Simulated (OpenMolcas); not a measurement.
**Run report: CH5AlO, single-point calculation (part 1 of 2)**

- system: CH5AlO, SMILES [CH3][AlH][OH]
- method: PBE/aug-cc-pVDZ, RKS (OpenMolcas 26.06)

A bond length was changed on purpose from its optimised value.

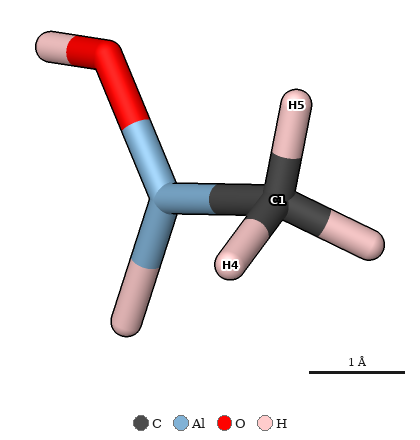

Fig. 1: The input geometry (stick view, seen at a tilt; atoms are numbered from 1 in the order of the input). Sticks mark near contacts. Bond lengths as drawn: Al–C 1.94 Å, Al–H 1.59 Å, Al–O 1.70 Å, C–H 1.09 to 1.26 Å and H–O 0.96 Å.

Summary

- outcome: converged
- total energy: −358.537380 hartree
- basis functions: 118
- HOMO: −6.73 eV
- LUMO: −1.37 eV
- dipole moment: 0.51 debye
- hardware: 1 thread of Arm Neoverse V2, 24 GiB of memory available, shared host
- wall time: 49 s
- peak memory: 0.74 GiB

The input
```
* CH5AlO Kohn-Sham DFT
>>> EXPORT MOLCAS_PRINT=2
&GATEWAY
BASLIB = $CurrDir
COORD
8
angstrom
C       -0.845830       0.836333      -0.103935
Al       0.511770      -0.540067      -0.272935
O        0.476670      -1.822267       0.843765
H       -0.325100       1.954500       0.149300
H       -1.559330       0.609533       0.691265
H       -1.403630       0.959133      -1.037835
H        1.648870      -0.540367      -1.383235
H        1.113270      -2.534967       0.826465
BASIS = aug-cc-pVDZ
GROUP = NoSym
&SEWARD
GRIDINPUT
Grid=UltraFine
End of Grid
&SCF
KSDFT = PBE
THRESHOLDS = 1e-10 1e-07 1e-07 1e-05
PRORBITALS = 1 2
```

Launched with:
```bash
export MOLCAS_MEM=1860
pymolcas test.input > test.log
```

What the program printed
```
--- Start Module: gateway ---

                                              &GATEWAY

                       available to each process: 1.9 GB of memory, 1 thread

 Basis Set     1 Label: C.AUG-CC-PVDZ
 Basis set is read from library:.
 basistype.tbl is not found

 Basis Set     2 Label: AL.AUG-CC-PVDZ
 Basis set is read from library:.
 basistype.tbl is not found

 Basis Set     3 Label: O.AUG-CC-PVDZ
 Basis set is read from library:.
 basistype.tbl is not found

 Basis Set     4 Label: H.AUG-CC-PVDZ
 Basis set is read from library:.
 basistype.tbl is not found

++    Symmetry information:
      ---------------------

                    Character Table for C1

                             E
                    a        1  x, y, xy, Rz, z, xz, Ry, yz, Rx, I
--

++    Basis set information:
      ----------------------

      Basis set label: C.AUG-CC-PVDZ.........

      Electronic valence basis set:
      ------------------
      Associated Effective Charge   6.000000 au
      Associated Actual Charge      6.000000 au
      Nuclear Model: Point charge

      Shell  nPrim  nBasis  Cartesian Spherical Contaminant
         s      10       4        X
         p       5       3        X
         d       2       2                 X

      Basis set label: AL.AUG-CC-PVDZ.........

      Electronic valence basis set:
      ------------------
      Associated Effective Charge  13.000000 au
      Associated Actual Charge     13.000000 au
      Nuclear Model: Point charge

      Shell  nPrim  nBasis  Cartesian Spherical Contaminant
         s      13       5        X
         p       9       4        X
         d       2       2                 X

      Basis set label: O.AUG-CC-PVDZ.........

      Electronic valence basis set:
      ------------------
      Associated Effective Charge   8.000000 au
      Associated Actual Charge      8.000000 au
      Nuclear Model: Point charge

      Shell  nPrim  nBasis  Cartesian Spherical Contaminant
         s      10       4        X
         p       5       3        X
         d       2       2                 X

      Basis set label: H.AUG-CC-PVDZ.........

      Electronic valence basis set:
      ------------------
      Associated Effective Charge   1.000000 au
      Associated Actual Charge      1.000000 au
      Nuclear Model: Point charge

      Shell  nPrim  nBasis  Cartesian Spherical Contaminant
         s       5       3        X
         p       2       2        X
--

++    Molecular structure info:
      -------------------------

                    ************************************************
                    **** Cartesian Coordinates / bohr, angstrom ****
                    ************************************************

     Center  Label                x              y              z                     x              y              z
        1      C1              -1.598387       1.580440      -0.196409             -0.845830       0.836333      -0.103935
        2      AL2              0.967105      -1.020579      -0.515772              0.511770      -0.540067      -0.272935
        3      O3               0.900776      -3.443586       1.594485              0.476670      -1.822267       0.843765
        4      H4              -0.614350       3.693470       0.282136             -0.325100       1.954500       0.149300
        5      H5              -2.946707       1.151850       1.306302             -1.559330       0.609533       0.691265
        6      H6              -2.652476       1.812499      -1.961224             -1.403630       0.959133      -1.037835
        7      H7               3.115913      -1.021146      -2.613935              1.648870      -0.540367      -1.383235
        8      H8               2.103775      -4.790393       1.561793              1.113270      -2.534967       0.826465

                    ***************************************
                    *    InterNuclear Distances / bohr    *
                    ***************************************

               1 C1            2 AL2           3 O3            4 H4            5 H5            6 H6
    1 C1       0.000000
    2 AL2      3.667294        0.000000
    3 O3       5.890157        3.213806        0.000000
    4 H4       2.379544        5.035862        7.413192        0.000000
    5 H5       2.063927        4.832942        6.000350        3.598421        0.000000
    6 H6       2.068702        4.818405        7.272901        3.567166        3.346603        0.000000
    7 H7       5.902314        3.003275        5.337213        6.673057        7.539597        6.459867
    8 H8       7.575276        4.451943        1.806147        9.000092        7.802750        8.867455

               7 H7            8 H8
    7 H7       0.000000
    8 H8       5.715624        0.000000

                    *******************************************
                    *    InterNuclear Distances / angstrom    *
                    *******************************************

               1 C1            2 AL2           3 O3            4 H4            5 H5            6 H6
    1 C1       0.000000
    2 AL2      1.940648        0.000000
    3 O3       3.116937        1.700673        0.000000
    4 H4       1.259200        2.664864        3.922893        0.000000
    5 H5       1.092183        2.557483        3.175249        1.904202        0.000000
    6 H6       1.094710        2.549790        3.848653        1.887663        1.770946        0.000000
    7 H7       3.123370        1.589265        2.824332        3.531230        3.989783        3.418414
    8 H8       4.008663        2.355867        0.955772        4.762644        4.129037        4.692455

               7 H7            8 H8
    7 H7       0.000000
    8 H8       3.024578        0.000000

                    **************************************
                    *    Valence Bond Angles / degree    *
                    **************************************
                          Atom centers                 Phi
                      4 H4       1 C1       5 H5       107.95
                      4 H4       1 C1       6 H6       106.42
                      5 H5       1 C1       6 H6       108.15
--

            Nuclear Potential Energy             98.39618611 au

--- Stop Module: gateway /rc=_RC_ALL_IS_WELL_ ---

--- Start Module: seward ---

                                              &SEWARD

                       available to each process: 1.9 GB of memory, 1 thread

               SEWARD will generate:
                  Multipole Moment integrals up to order  2
                  Kinetic Energy integrals
                  Nuclear Attraction integrals (point charge)
                  One-Electron Hamiltonian integrals
                  Velocity integrals
                  Orbital angular momentum around (  0.3386  -1.0464   0.1299 )
                  Velocity quadrupole around (  0.3386  -1.0464   0.1299 )
                  Two-Electron Repulsion integrals

                   Integrals are discarded if absolute value <: 1.00E-14
                   Integral cutoff threshold is set to       <: 1.00E-16

            Nuclear Potential Energy             98.39618611 au

      Basis set specifications :
      Symmetry species         a
      Basis functions          118

--- Stop Module: seward /rc=_RC_ALL_IS_WELL_ ---
--- Module seward spent 4 seconds ---

--- Start Module: scf ---

                                                &SCF

                       available to each process: 1.9 GB of memory, 1 thread

 ###############################################################################
 ###     Minimized-density-differences option turned off!                    ###
 ###############################################################################
++    Input section:
      --------------

      Header of the integral files:

      Cartesian coordinates in angstrom:
      -----------------------------------------------------
      No.  Label        X            Y            Z
      -----------------------------------------------------
       1   C1        -0.84583000   0.83633300  -0.10393500
       2   AL2        0.51177000  -0.54006700  -0.27293500
       3   O3         0.47667000  -1.82226700   0.84376500
       4   H4        -0.32510000   1.95450000   0.14930000
       5   H5        -1.55933000   0.60953300   0.69126500
       6   H6        -1.40363000   0.95913300  -1.03783500
       7   H7         1.64887000  -0.54036700  -1.38323500
       8   H8         1.11327000  -2.53496700   0.82646500
      -----------------------------------------------------
      Nuclear repulsion energy =   98.39618611
--

++    Orbital specifications:
      -----------------------

      Symmetry species               1
                                     a
      Frozen orbitals                0
      Occupied orbitals             16
      Secondary orbitals           102
      Deleted orbitals               0
      Total number of orbitals     118
      Number of basis functions    118
--

      Molecular charge                           0.000

      Numerical integration parameters
      --------------------------------
      Radial quadrature type:                         MHL
      Size of radial grid:                            99
      Lebedev angular grid:                           41
      Angular grid pruned with the crowding factor:  1.00E+10
                                 and fading factor:  1.00E+01
      Screening threshold for integral computation:   1.00E-11
      Radial quadrature accuracy:                     1.00E-25
      Maximum batch size:                             128
      AO values are stored on disk
      The same grid will be used for all iterations.

      DFT functional specifications
      -----------------------------
      Using Libxc version: 6.2.2
      Please cite the following reference:
      S. Lehtola, C. Steigemann, M. J.T. Oliveira, and M. A.L. Marques.,  SoftwareX 7, 1–5 (2018) doi:10.1016/j.softx.2017.11.002

      * Perdew, Burke & Ernzerhof
        - J. P. Perdew, K. Burke, and M. Ernzerhof.,  Phys. Rev. Lett. 77, 3865 (1996) doi:10.1103/PhysRevLett.77.3865
        - J. P. Perdew, K. Burke, and M. Ernzerhof.,  Phys. Rev. Lett. 78, 1396 (1997) doi:10.1103/PhysRevLett.78.1396
      * Perdew, Burke & Ernzerhof
        - J. P. Perdew, K. Burke, and M. Ernzerhof.,  Phys. Rev. Lett. 77, 3865 (1996) doi:10.1103/PhysRevLett.77.3865
        - J. P. Perdew, K. Burke, and M. Ernzerhof.,  Phys. Rev. Lett. 78, 1396 (1997) doi:10.1103/PhysRevLett.78.1396

++    Optimization specifications:
      ----------------------------

      SCF Algorithm: Conventional
      D(i)-D(i-1) density differences are used
      Number of density matrices in core                 5
      Maximum number of NDDO SCF iterations            400
      Maximum number of HF SCF iterations              400
      Threshold for SCF energy change             1.00E-10
      Threshold for density matrix                1.00E-07
      Threshold for Fock matrix                   1.00E-07
      Threshold for linear dependence             1.00E-09
      Threshold at which DIIS is turned on        1.50E-01
      Maximum depth in the DIIS procedure                5
      Maximum depth in the BFGS Hessian update          30
      Threshold at which QNR/C2DIIS is turned on  7.50E-02
      Threshold for Norm(delta) (QNR/C2DIIS)      1.00E-05
      All orbitals punched on: SCFORB
--

      Input vectors read from INPORB
      Orbital file label: *Guess orbitals

++ Convergence information
                                   PBE        iterations: Energy and convergence statistics

Iter     Tot. PBE        One-elec.       Two-elec.     Energy      Max Dij or  Max Fij      DNorm      TNorm      AccCon     Time
         Energy          Energy          Energy        Change      Delta Norm                                                in Sec.
   1  -358.227267467  -723.806740459   267.183286886   0.00E+00    6.31E-01*   1.23E-01*    8.21E+00   1.58E+02   None         4.
   2  -358.019640983  -722.004607072   265.588779984   2.08E-01*   2.59E-01*   9.60E-02*    7.75E+00   1.58E+02   EDIIS        3.
   3  -358.476364807  -727.308876404   270.436325492  -4.57E-01*   2.13E-01*   3.67E-02*    3.84E+00   1.59E+02   EDIIS        2.
   4  -358.453234712  -722.023274645   265.173853828   2.31E-02*   1.35E-02*   2.30E-02*    1.86E+00   1.57E+02   EDIIS        3.
   5  -358.536742845  -725.085111461   268.152182511  -8.35E-02*   1.73E-02*   3.64E-03*    3.66E-01   1.58E+02   c2DIIS       3.
   6  -358.535659634  -724.712277492   267.780431752   1.08E-03*   6.84E-02*   6.27E-03*    2.59E-01   1.58E+02   QNRc2DIIS    3.
   7  -358.532189838  -725.540218770   268.611842826   3.47E-03*   4.33E-02*   1.12E-02*    4.58E-01   1.58E+02   QNRc2DIIS    2.
   8  -358.537375063  -725.033742445   268.100181277  -5.19E-03*   1.46E-03*   3.91E-04*    2.95E-01   1.58E+02   QNRc2DIIS    3.
   9  -358.537379560  -725.016632571   268.083066906  -4.50E-06*   3.07E-04*   1.50E-04*    1.27E-02   1.58E+02   QNRc2DIIS    3.
  10  -358.537379925  -725.020976368   268.087410337  -3.65E-07*   1.58E-04*   4.76E-05*    2.33E-03   1.58E+02   QNRc2DIIS    3.
  11  -358.537379994  -725.021428281   268.087862181  -6.97E-08*   1.60E-04*   2.20E-05*    1.80E-03   1.58E+02   QNRc2DIIS    3.
  12  -358.537380018  -725.021006662   268.087440539  -2.34E-08*   2.39E-05*   5.34E-06*    1.73E-03   1.58E+02   QNRc2DIIS    3.
  13  -358.537380019  -725.021135451   268.087569326  -9.05E-10*   3.18E-06    4.03E-07*    2.55E-04   1.58E+02   QNRc2DIIS    3.
  14  -358.537380019  -725.021148803   268.087582679  -5.34E-12    1.27E-06    2.09E-07*    2.60E-05   1.58E+02   QNRc2DIIS    3.
  15  -358.537380019  -725.021140005   268.087573881  -3.64E-12    1.38E-07    2.45E-08     1.13E-05   1.58E+02   QNRc2DIIS    3.

       Convergence after  15 Iterations
--

 *****************************************************************************************************************************
 *                                             SCF/KS-DFT Program, Final results                                             *
 *                                                       Final Results                                                       *
 *****************************************************************************************************************************
```
